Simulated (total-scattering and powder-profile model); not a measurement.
# KCaCl₃: one structure, two pair distribution functions

KCaCl₃ in the monoclinic space group Cm; a = 7.646 Å, b = 7.649 Å, c = 5.407 Å and β = 90.0° (computed by DFT). Both functions were computed from this structure, cut at Q = 22 Å⁻¹.

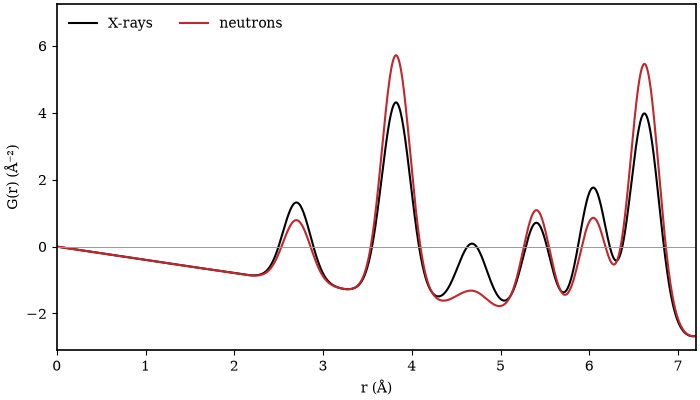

Every pair of atoms contributes at the same distance to both curves, but not with the same weight, since it counts by the product of what both atoms scatter. K–K pairs, nearest at 5.41 Å, have a weight of 1.11 with X-rays and 0.24 with neutrons (1 would be a pair of average scatterers). X-rays weigh atoms by their electrons (Ca 20, K 19 and Cl 17), neutrons by nuclear scattering lengths (Ca 4.7 fm, K 3.7 fm and Cl 9.6 fm). Whether KCaCl₃ takes this structure at room conditions isn't tested here.
